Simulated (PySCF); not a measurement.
**wB97X-V/STO-6G run of GaF (SMILES [F][Ga])**

Aim: the vertical ionisation energy of GaF at wB97X-V/STO-6G, from 2 runs. The job is set up through a Python script.

The results are computed with PySCF 2.14.0.

### 1 The system as given

GaF: 2 atoms, total charge 0, spin state singlet. SMILES: `[F][Ga]`. The shape is that of a PBE0-D4/def2-TZVP optimisation.

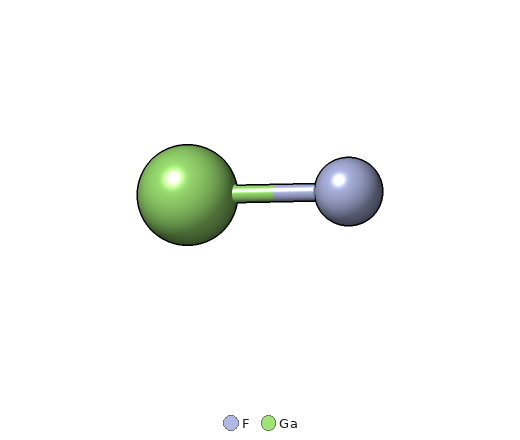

Viewed from a chosen angle; fluorine light blue, gallium green.

### 2 A single-point energy at wB97X-V/STO-6G

Contents of job.py:

```python
from pyscf import gto, dft

mol = gto.M(
    atom='F 0.000000 -0.000000 0.006300; Ga -0.000000 0.000000 1.792850',
    charge=0,
    verbose=4,
    basis='sto-6g',
    spin=0,
    max_memory=1860,
)

myscf = dft.RKS(mol)
myscf.xc = 'wb97x-v'
myscf.conv_tol = 1e-10
myscf.grids.level = 5
myscf.nlcgrids.level = 1
myscf.kernel()
if not myscf.converged:
    myscf = myscf.newton().run(myscf.mo_coeff, myscf.mo_occ)

etot = myscf.e_tot
print('E = %.10f Eh' % etot)
```

Launch:

```bash
$ OMP_NUM_THREADS=1 python job.py
```

The program printed:

```text
PySCF version 2.14.0

[INPUT] num. atoms = 2
[INPUT] num. electrons = 40
[INPUT] charge = 0
[INPUT] spin (= nelec alpha-beta = 2S) = 0
[INPUT] symmetry False subgroup None
[INPUT] Mole.unit = angstrom
[INPUT] Symbol           X                Y                Z      unit          X                Y                Z       unit  Magmom
[INPUT]  1 F      0.000000000000   0.000000000000   0.006300000000 AA    0.000000000000   0.000000000000   0.011905274585 Bohr   0.0
[INPUT]  2 Ga     0.000000000000   0.000000000000   1.792850000000 AA    0.000000000000   0.000000000000   3.387995482426 Bohr   0.0

nuclear repulsion = 82.6399719272789
number of shells = 11
number of NR pGTOs = 138
number of NR cGTOs = 23
basis = sto-6g
ecp = {}

******** <class 'pyscf.dft.rks.RKS'> ********
method = RKS
initial guess = minao
damping factor = 0
level_shift factor = 0
DIIS = <class 'pyscf.scf.diis.CDIIS'>
diis_start_cycle = 1
diis_space = 8
diis_damp = 0
SCF conv_tol = 1e-10
SCF conv_tol_grad = None
SCF max_cycles = 50
direct_scf = True
direct_scf_tol = 1e-13
XC library pyscf.dft.libxc version 7.0.0
    S. Lehtola, C. Steigemann, M. J.T. Oliveira, and M. A.L. Marques.,  SoftwareX 7, 1–5 (2018)
XC functionals = wb97x-v
    N. Mardirossian and M. Head-Gordon.,  Phys. Chem. Chem. Phys. 16, 9904-9924 (2014)
radial grids:
    Treutler-Ahlrichs [JCP 102, 346 (1995); DOI:10.1063/1.469408] (M4) radial grids

becke partition: Becke, JCP 88, 2547 (1988); DOI:10.1063/1.454033
pruning grids: <function nwchem_prune>
grids dens level: 5
symmetrized grids: False
atomic radii adjust function: <function treutler_atomic_radii_adjust>
** Following is NLC and NLC Grids **
NLC functional = wb97x-v
radial grids:
    Treutler-Ahlrichs [JCP 102, 346 (1995); DOI:10.1063/1.469408] (M4) radial grids

becke partition: Becke, JCP 88, 2547 (1988); DOI:10.1063/1.454033
pruning grids: <function nwchem_prune>
grids dens level: 1
symmetrized grids: False
atomic radii adjust function: <function treutler_atomic_radii_adjust>
small_rho_cutoff = 0
Set gradient conv threshold to 1e-05
Initial guess from minao.
tot grids = 89160
tot grids = 12720
init E= -2011.20281044137
  HOMO = -0.572175011011854  LUMO = -0.257473122798241  gap/eV = 8.56347
cycle= 1 E= -2012.92261617537  delta_E= -1.72  |g|= 0.448  |ddm|= 1.34
  HOMO = 0.252488993540537  LUMO = 0.259163608679159  gap/eV = 0.18163
cycle= 2 E= -2008.09641228607  delta_E= 4.83  |g|= 2.53  |ddm|=  4.5
  HOMO = 0.0470560254258293  LUMO = 0.13936138204827  gap/eV = 2.51176
cycle= 3 E= -2012.77437694598  delta_E= -4.68  |g|= 1.06  |ddm|= 4.31
  HOMO = 0.0281388393880844  LUMO = 0.116339101722129  gap/eV = 2.40005
cycle= 4 E= -2013.08836531464  delta_E= -0.314  |g|= 0.194  |ddm|= 0.897
  HOMO = -0.0593332822561847  LUMO = 0.11992440842998  gap/eV = 4.87785
cycle= 5 E= -2013.12389609898  delta_E= -0.0355  |g|= 0.0688  |ddm|= 0.468
  HOMO = -0.117805490267336  LUMO = 0.12688624430017  gap/eV = 6.65840
cycle= 6 E= -2013.12625250319  delta_E= -0.00236  |g|= 0.103  |ddm|= 0.356
  HOMO = -0.10634900853896  LUMO = 0.125605748512616  gap/eV = 6.31181
cycle= 7 E= -2013.12742054908  delta_E= -0.00117  |g|= 0.0953  |ddm|= 0.0386
  HOMO = -0.111970732459737  LUMO = 0.125649795132459  gap/eV = 6.46598
cycle= 8 E= -2013.12686681657  delta_E= 0.000554  |g|= 0.0965  |ddm|= 0.0447
  HOMO = -0.0908036223300757  LUMO = 0.131395611407495  gap/eV = 6.04635
cycle= 9 E= -2013.12033998764  delta_E= 0.00653  |g|= 0.163  |ddm|= 0.13
  HOMO = -0.153127001260125  LUMO = 0.118891053518632  gap/eV = 7.40199
cycle= 10 E= -2013.13022215636  delta_E= -0.00988  |g|= 0.0403  |ddm|= 0.293
  HOMO = -0.175049974869053  LUMO = 0.114627085520702  gap/eV = 7.88251
cycle= 11 E= -2013.13106924738  delta_E= -0.000847  |g|= 0.00333  |ddm|= 0.125
  HOMO = -0.177073464000732  LUMO = 0.114297477088267  gap/eV = 7.92861
cycle= 12 E= -2013.13107767907  delta_E= -8.43e-06  |g|= 0.000269  |ddm|= 0.0167
  HOMO = -0.17693313146505  LUMO = 0.114311274682306  gap/eV = 7.92516
cycle= 13 E= -2013.13107770497  delta_E= -2.59e-08  |g|= 0.000117  |ddm|= 0.00198
  HOMO = -0.17703939040341  LUMO = 0.114299382079666  gap/eV = 7.92773
cycle= 14 E= -2013.1310777303  delta_E= -2.53e-08  |g|= 5.05e-05  |ddm|= 0.00112
  HOMO = -0.177048901192914  LUMO = 0.114296252227317  gap/eV = 7.92791
cycle= 15 E= -2013.13107773166  delta_E= -1.36e-09  |g|= 1.42e-06  |ddm|= 0.000134
  HOMO = -0.177048569038794  LUMO = 0.114296345506241  gap/eV = 7.92790
cycle= 16 E= -2013.13107773166  delta_E= -1.82e-12  |g|= 5.62e-08  |ddm|= 2.32e-06
  HOMO = -0.177048586372118  LUMO = 0.114296339392004  gap/eV = 7.92790
Extra cycle  E= -2013.13107773166  delta_E= -9.09e-13  |g|= 3.33e-08  |ddm|= 1.87e-07
converged SCF energy = -2013.13107773166
E = -2013.1310777317 Eh
```

Run time: 13 s. Hardware: 1 thread of AMD EPYC 9R45 (Zen 5), shared host; peak memory 0.2 GiB.

### 3 The doublet cation at the same level

Contents of run.py:

```python
from pyscf import gto, dft

mol = gto.M(
    atom='F 0.000000 -0.000000 0.006300; Ga -0.000000 0.000000 1.792850',
    basis='sto-6g',
    spin=1,
    verbose=3,
    charge=1,
    max_memory=1860,
)

calc0 = dft.UKS(mol, xc='wb97x-v')
calc0.grids.level = 5
calc0.conv_tol = 1e-10
calc0.nlcgrids.level = 1
calc0.kernel()
if not calc0.converged:
    calc0 = calc0.newton().run(calc0.mo_coeff, calc0.mo_occ)

e_tot = calc0.e_tot
print('E(%s) = %.9f' % ('WB97X-V', e_tot))
```

Launch:

```bash
$ OMP_NUM_THREADS=1 python run.py
```

The program printed:

```text
WARN: HOMO -0.572175011011855 >= LUMO -0.572175011011859

converged SCF energy = -2012.94299074167  <S^2> = 0.75144933  2S+1 = 2.0014488
E(WB97X-V) = -2012.942990742
```

It took 11 s on 1 thread of AMD EPYC 9R45 (Zen 5), shared host; peak memory 0.2 GiB.

### 4 Results

Level: wB97X-V/STO-6G.

```
                                          quantity           value
                         singlet GaF: total energy  -2013.13108 Eh
                        singlet GaF: dipole moment          0.85 D
                          singlet GaF: HOMO energy        -4.82 eV
                          singlet GaF: LUMO energy         3.11 eV
                        singlet GaF: HOMO–LUMO gap         7.93 eV
                      doublet cation: total energy  -2012.94299 Eh
doublet cation: HOMO energy (highest over α and β)       -17.43 eV
 doublet cation: LUMO energy (lowest over α and β)        -8.22 eV
                              doublet cation: ⟨S²⟩           0.751
vertical ionisation energy (to the doublet cation)        5.118 eV
```

**Reading.** The vertical ionisation energy comes to 5.12 eV (118 kcal/mol). The negative HOMO energy of the first species, 4.82 eV, lies 0.30 eV below that difference. In a minimal basis such a difference can be off by several eV, whatever the method.
